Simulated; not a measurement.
**Run report: BH₄ClF₂, geometry relaxation**

The run: geometry relaxation of BH₄ClF₂. Method and program: RKS PBE0-D4/def2-SVP.

The input holds or restrains some coordinates. Forces given for the steps count only the free coordinates. Figures and captions count atoms from 1; the log counts them from 0 in places.

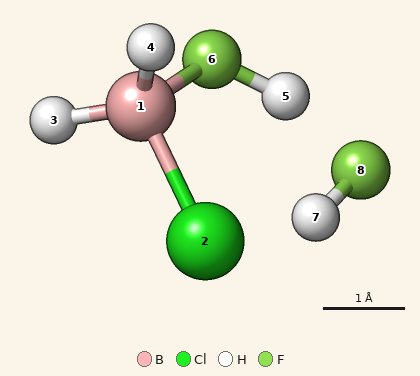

*The starting structure (ball-and-stick view, seen at a tilt; atoms are numbered from 1 in the order of the input).*

Bond lengths as drawn: B–Cl 1.89 Å, B–F 1.56 Å, B–H 1.18 Å and F–H 1.04 to 1.07 Å.

Input file:
```yaml
crystal:
  periodic: [false, false, false]
  atoms:
    - {symbol: B, position_ang: [-0.288100, -1.029100, 0.086100]}
    - {symbol: Cl, position_ang: [1.505900, -0.484200, -0.160800]}
    - {symbol: H, position_ang: [-0.612700, -1.738400, -0.795200]}
    - {symbol: H, position_ang: [-0.440900, -1.398800, 1.194100]}
    - {symbol: H, position_ang: [-0.608400, 1.198000, -0.062300]}
    - {symbol: F, position_ang: [-1.112500, 0.287600, -0.060600]}
    - {symbol: H, position_ang: [1.126900, 1.174600, -0.120700]}
    - {symbol: F, position_ang: [0.429800, 1.990200, -0.080500]}
basis:
  gaussian: {orbitals: def2-SVP}
hamiltonian: {xc: pbe0, dispersion: d4}
relax: {f_tol: 0.04, max_steps: 150, escape_saddle: false, constraints: [{distance: [0, 5]}, {distance: [4, 7]}, {distance: [1, 6]}, {distance: [0, 1]}, {distance: [4, 5]}, {distance: [6, 7]}]}
```

Command:
```bash
dft run in.yaml --threads 4 --pin off --events-out ev --progress --plain --max-ram 9574MiB
```

What the program printed:
```
Functional definition: PBE0
  name "PBE0"
  cite "Adamo & Barone, J. Chem. Phys. 110, 6158 (1999) doi:10.1063/1.478522"
  cite "Perdew, Burke & Ernzerhof, Phys. Rev. Lett. 77, 3865 (1996) doi:10.1103/PhysRevLett.77.3865"
  parent pbe
  parameter a = 0.25
  parameter kappa = 0.804
  parameter beta = 0.06672455060314922
  exchange = (1 - a)*pbe_x(kappa = kappa, mu = beta*pi^2/3) + a*exact_x
  correlation = pbe_c(beta = beta)
848 factors; integrals over basis functions are off by at most 2.9e-4 eV
mean field evaluation 1: about -18677.9393 eV, gradient 3.0e1 eV
mean field evaluation 2: about -18677.7653 eV, gradient 3.4e1 eV
mean field evaluation 4: about -18679.6095 eV, gradient 1.2e0 eV
mean field evaluation 8: about -18679.6474 eV, gradient 3.0e-2 eV
mean field -18679.64735992 eV, -686.4643789574 hartree, gradient 2.3e-5 eV, S^2 0.000000; 0 other end points of the search recorded, 0 dependent functions left out
the calculation of the forces begins
reference -18679.64737979 eV, -686.4643796875 hartree; 22, 22 occupied and 58, 58 virtual orbitals, 848 factors
relax step   1: F+E_penalty+E_count = -18679.74286075 eV  Δ(F+E_penalty+E_count) = +0.000e0 eV  max|allowed force component| = 6.728e-1 eV/Å  Δτ_max = 0.0000 Å  (24 SCF iters, accepted)
  distance B 0 - F 5 held at 1.560402 Å   reaction = -3.1330e-1 eV/Å
  distance H 4 - F 7 held at 1.306052 Å   reaction = +3.9886e-1 eV/Å
  distance Cl 1 - H 6 held at 1.702018 Å   reaction = -1.2418e-1 eV/Å
  distance B 0 - Cl 1 held at 1.891114 Å   reaction = -1.5868e-1 eV/Å
  distance H 4 - F 5 held at 1.040648 Å   reaction = -1.3615e-1 eV/Å
  distance H 6 - F 7 held at 1.073670 Å   reaction = +1.1934e0 eV/Å
these checks for a lower state are left out or cut short: starts, cluster_reference, orbital_swaps, neighbouring_geometries, increment
848 factors; integrals over basis functions are off by at most 3.1e-4 eV
mean field evaluation 16: about -18679.6510 eV, gradient 8.8e-3 eV
mean field -18679.68531591 eV, -686.4657738142 hartree, gradient 8.3e-6 eV, S^2 0.000000; 0 other end points of the search recorded, 0 dependent functions left out
[... from here on the field's lines of each further geometry are left out, up to the last ...]
relax step   2: F+E_penalty+E_count = -18679.78083111 eV  Δ(F+E_penalty+E_count) = -3.797e-2 eV  max|allowed force component| = 1.940e-1 eV/Å  Δτ_max = 0.0377 Å  (30 SCF iters, accepted)
relax step   3: F+E_penalty+E_count = -18679.79034997 eV  Δ(F+E_penalty+E_count) = -9.519e-3 eV  max|allowed force component| = 7.717e-2 eV/Å  Δτ_max = 0.0301 Å  (30 SCF iters, accepted)
relax step   4: F+E_penalty+E_count = -18679.80790242 eV  Δ(F+E_penalty+E_count) = -1.755e-2 eV  max|allowed force component| = 4.574e-2 eV/Å  Δτ_max = 0.1004 Å  (29 SCF iters, accepted)
relax step   5: F+E_penalty+E_count = -18679.81550207 eV  Δ(F+E_penalty+E_count) = -7.600e-3 eV  max|allowed force component| = 1.139e-1 eV/Å  Δτ_max = 0.0538 Å  (29 SCF iters, accepted)
relax step   6: F+E_penalty+E_count = -18679.83050988 eV  Δ(F+E_penalty+E_count) = -1.501e-2 eV  max|allowed force component| = 1.175e-1 eV/Å  Δτ_max = 0.1328 Å  (27 SCF iters, accepted)
relax step   7: F+E_penalty+E_count = -18679.83357070 eV  Δ(F+E_penalty+E_count) = -3.061e-3 eV  max|allowed force component| = 4.245e-2 eV/Å  Δτ_max = 0.0424 Å  (29 SCF iters, accepted)
the calculation of the forces begins
reference -18679.73688657 eV, -686.4676690011 hartree; 22, 22 occupied and 58, 58 virtual orbitals, 848 factors
relax step   8: F+E_penalty+E_count = -18679.83366319 eV  Δ(F+E_penalty+E_count) = -9.248e-5 eV  max|allowed force component| = 3.691e-3 eV/Å  Δτ_max = 0.0061 Å  (23 SCF iters, accepted)
  distance B 0 - F 5 held at 1.560402 Å   reaction = -3.3392e-1 eV/Å
  distance H 4 - F 7 held at 1.306052 Å   reaction = +3.8944e-1 eV/Å
  distance Cl 1 - H 6 held at 1.702018 Å   reaction = -1.1057e-1 eV/Å
  distance B 0 - Cl 1 held at 1.891114 Å   reaction = -3.0465e-1 eV/Å
  distance H 4 - F 5 held at 1.040648 Å   reaction = -5.5214e-2 eV/Å
  distance H 6 - F 7 held at 1.073670 Å   reaction = +1.1766e0 eV/Å
848 factors; integrals over basis functions are off by at most 3.6e-4 eV
mean field evaluation 64: about -18679.7369 eV, gradient 7.0e-6 eV
```

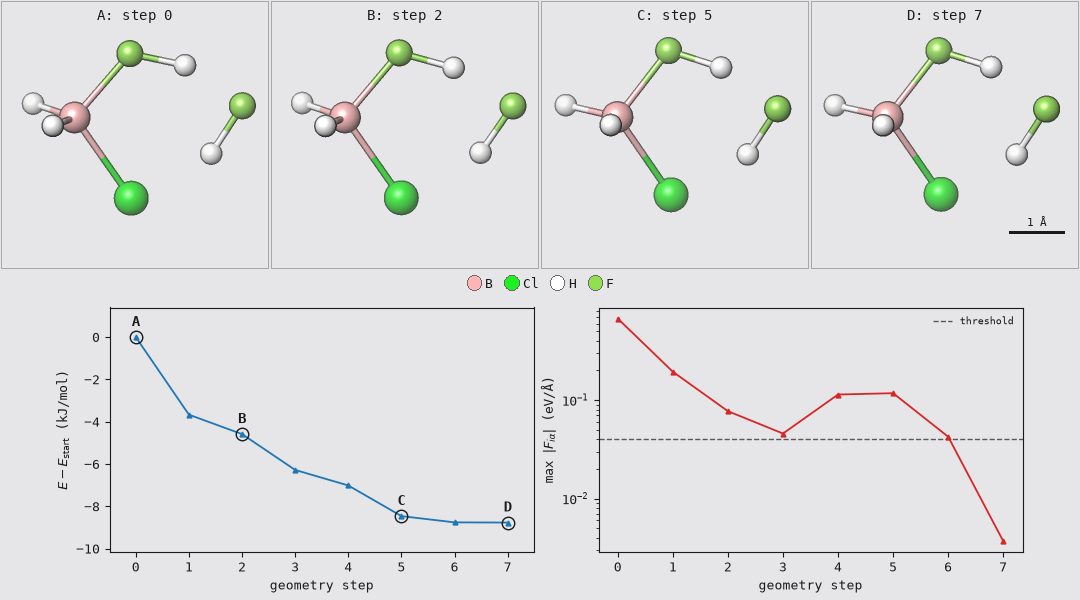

*Frames of the restrained relaxation (ball-and-stick view, seen at a tilt) above the curves, on which the letters mark them (the first geometry is step 0 here and step 1 in the log).*

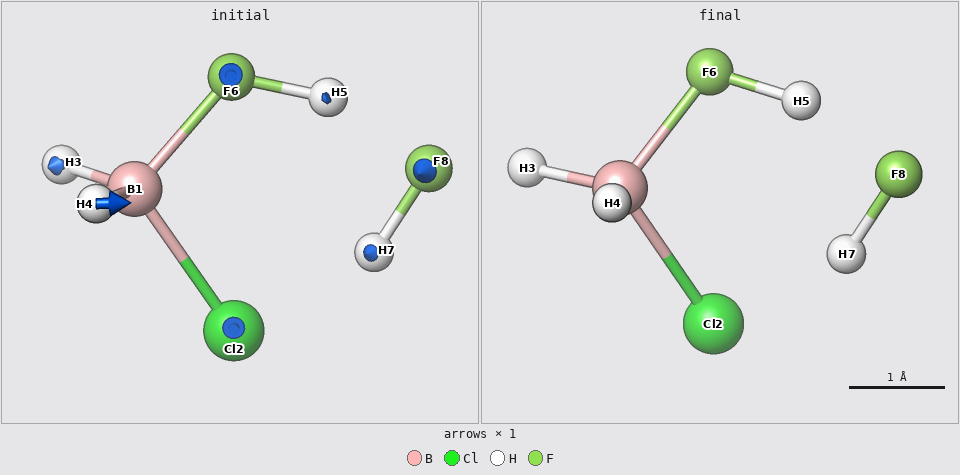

*Before (left) and after (right) the restrained relaxation, at one scale (ball-and-stick view, seen at a tilt). The blue arrows give the displacements, at true length.*

After 7 geometry steps the energy has fallen by 8.76 kJ/mol. The largest force component goes from 0.67 to 0.0037 eV/Å. H4 moves most after the best rigid fit: 0.38 Å. Largest moves by element: H 0.38 Å, F 0.35 Å, Cl 0.30 Å, B 0.07 Å. Distances before and after: B1–H4 1.178 → 1.205 Å, B1–H3 1.177 → 1.202 Å. Among the angles that change: B1–F6–H5 118.8° → 107.4°, H3–B1–H4 118.6° → 120.9°. (Atoms are counted from 1 in the order of the input.)

```
mean field -18679.73686655 eV, -686.4676682652 hartree, gradient 7.0e-6 eV, S^2 0.000000; 1 other end points of the search recorded, 0 dependent functions left out
the calculation of the forces begins
reference -18679.73688657 eV, -686.4676690011 hartree; 22, 22 occupied and 58, 58 virtual orbitals, 848 factors
Total energy: -18679.83368321 eV, -686.4712262121 hartree
Atom 0 at    -0.273029    -0.973913     0.042290 Å, force    -0.103332    -0.347648     0.168010 eV/Å
Atom 1 at     1.483879    -0.482544    -0.455849 Å, force     0.307694    -0.023551    -0.112320 eV/Å
Atom 2 at    -0.650458    -1.884342    -0.645131 Å, force     0.000432     0.002448     0.002008 eV/Å
Atom 3 at    -0.348645    -1.033488     1.243463 Å, force     0.000177     0.001107     0.001302 eV/Å
Atom 4 at    -0.591746     1.116898    -0.091204 Å, force     0.324404     0.274844     0.120389 eV/Å
Atom 5 at    -1.116280     0.267515    -0.385073 Å, force    -0.207282     0.220041    -0.107583 eV/Å
Atom 6 at     1.094541     1.100546     0.033137 Å, force    -0.784960     0.967092     0.279244 eV/Å
Atom 7 at     0.401738     1.889227     0.258467 Å, force     0.462867    -1.094333    -0.351051 eV/Å
Dipole moment:    -0.014398     0.236780    -0.038331 e Å
```

Trajectory as extended XYZ (Å, eV, eV/Å), 8 frames, from step=1 to step=8:
```
8
Properties=species:S:1:pos:R:3:forces:R:3 step=1 energy=-18679.74286
B    -0.2881   -1.0291    0.0861    0.1845   0.1444   0.0788
Cl    1.5059   -0.4842   -0.1608    0.4531  -0.0139  -0.0973
H    -0.6127   -1.7384   -0.7952   -0.1971  -0.2834  -0.5956
H    -0.4409   -1.3988    1.1941   -0.0684  -0.0972   0.6728
H    -0.6084    1.1980   -0.0623    0.8109   0.0120   0.0123
F    -1.1125    0.2876   -0.0606   -0.6110   0.2431  -0.1162
H     1.1269    1.1746   -0.1207   -1.0557   0.9659   0.0758
F     0.4298    1.9902   -0.0805    0.4836  -0.9708  -0.0305
8
Properties=species:S:1:pos:R:3:forces:R:3 step=2 energy=-18679.78083
B    -0.2830   -1.0255    0.0889   -0.0767  -0.2789   0.0725
Cl    1.5113   -0.4888   -0.1735    0.3711   0.0672  -0.0760
H    -0.6171   -1.7311   -0.8173   -0.0492  -0.1036  -0.1159
H    -0.4360   -1.3758    1.2235   -0.0069  -0.0187   0.1598
H    -0.5899    1.1793   -0.0632    0.5966   0.1658   0.0110
F    -1.1177    0.2826   -0.0754   -0.4100   0.3291  -0.0901
H     1.1036    1.1625   -0.1127   -0.8478   1.0683   0.0629
F     0.4289    1.9966   -0.0703    0.4231  -1.2292  -0.0242
8
Properties=species:S:1:pos:R:3:forces:R:3 step=3 energy=-18679.79035
B    -0.2865   -1.0245    0.0846   -0.1764  -0.4419   0.1349
Cl    1.5040   -0.4831   -0.1932    0.3900   0.0421  -0.1069
H    -0.6242   -1.7522   -0.8153    0.0170   0.0170   0.0772
H    -0.4321   -1.3494    1.2376    0.0085   0.0175  -0.0679
H    -0.5706    1.1599   -0.0608    0.4279   0.2897   0.0134
F    -1.1232    0.2792   -0.1030   -0.2747   0.3252  -0.0948
H     1.1041    1.1691   -0.1085   -0.8176   1.0827   0.1188
F     0.4285    2.0009   -0.0413    0.4253  -1.3323  -0.0746
8
Properties=species:S:1:pos:R:3:forces:R:3 step=4 energy=-18679.80790
B    -0.2838   -1.0123    0.0737   -0.1793  -0.3841   0.1151
Cl    1.4958   -0.4823   -0.2843    0.3748   0.0038  -0.1190
H    -0.6364   -1.8012   -0.7622    0.0144  -0.0416   0.0323
H    -0.4097   -1.2534    1.2469    0.0222   0.0199   0.0045
H    -0.5714    1.1406   -0.0711    0.3511   0.3190   0.0540
F    -1.1282    0.2710   -0.2000   -0.1859   0.3171  -0.1073
H     1.1103    1.1602   -0.0591   -0.8524   1.0395   0.1736
F     0.4234    1.9773    0.0561    0.4551  -1.2735  -0.1532
8
Properties=species:S:1:pos:R:3:forces:R:3 step=5 energy=-18679.81550
B    -0.2856   -1.0039    0.0631   -0.1567  -0.4846   0.2105
Cl    1.4901   -0.4830   -0.3264    0.3536   0.0197  -0.1335
H    -0.6402   -1.8338   -0.7387    0.0157   0.0831   0.0982
H    -0.3918   -1.2029    1.2514   -0.0064   0.0401  -0.1139
H    -0.5686    1.1349   -0.0755    0.3019   0.3632   0.0658
F    -1.1274    0.2734   -0.2445   -0.1632   0.2437  -0.1223
H     1.1018    1.1475   -0.0306   -0.7736   1.0495   0.1740
F     0.4217    1.9677    0.1015    0.4287  -1.3148  -0.1788
8
Properties=species:S:1:pos:R:3:forces:R:3 step=6 energy=-18679.83051
B    -0.2750   -0.9802    0.0497   -0.1838  -0.4408   0.2039
Cl    1.4877   -0.4837   -0.4223    0.3082  -0.0042  -0.1146
H    -0.6433   -1.8681   -0.6764    0.0169   0.0271   0.0772
H    -0.3696   -1.0751    1.2522    0.0427   0.0049  -0.1175
H    -0.5855    1.1147   -0.0803    0.2924   0.3249   0.0867
F    -1.1252    0.2663   -0.3482   -0.1254   0.2551  -0.1012
H     1.1030    1.1179    0.0062   -0.8189   0.9682   0.2936
F     0.4079    1.9080    0.2193    0.4679  -1.1352  -0.3280
8
Properties=species:S:1:pos:R:3:forces:R:3 step=7 energy=-18679.83357
B    -0.2731   -0.9748    0.0434   -0.1122  -0.3668   0.1287
Cl    1.4847   -0.4831   -0.4510    0.3051  -0.0187  -0.1145
H    -0.6504   -1.8831   -0.6489    0.0084   0.0207   0.0187
H    -0.3496   -1.0388    1.2430   -0.0012  -0.0021   0.0303
H    -0.5917    1.1183   -0.0914    0.3280   0.2715   0.1237
F    -1.1172    0.2676   -0.3794   -0.2048   0.2242  -0.1160
H     1.0949    1.1019    0.0313   -0.7852   0.9698   0.2753
F     0.4026    1.8920    0.2531    0.4619  -1.0986  -0.3462
8
Properties=species:S:1:pos:R:3:forces:R:3 step=8 energy=-18679.83366
B    -0.2730   -0.9739    0.0423   -0.1033  -0.3476   0.1680
Cl    1.4839   -0.4825   -0.4558    0.3077  -0.0236  -0.1123
H    -0.6505   -1.8843   -0.6451    0.0004   0.0024   0.0020
H    -0.3486   -1.0335    1.2435    0.0002   0.0011   0.0013
H    -0.5917    1.1169   -0.0912    0.3244   0.2748   0.1204
F    -1.1163    0.2675   -0.3851   -0.2073   0.2200  -0.1076
H     1.0945    1.1005    0.0331   -0.7850   0.9671   0.2792
F     0.4017    1.8892    0.2585    0.4629  -1.0943  -0.3511
```

Key numbers:

| quantity | value |
| --- | --- |
| outcome | converged under the restraints of the input |
| total energy | −18679.8337 eV |
| mean-field energy | −18679.7369 eV |
| dispersion energy | −0.0968 eV |
| SCF solution under orbital rotations | stable |
| largest force (length of the vector) at the end, held atoms and coordinates included | 1.276 eV/Å |
| dipole moment | 1.15 D |
| hardware | 4 threads of Intel Xeon @ 2.50GHz, 180 GiB of memory available, shared host |
| wall time | 17 s (CPU time 51 s) |
| peak memory | 0.17 GiB |
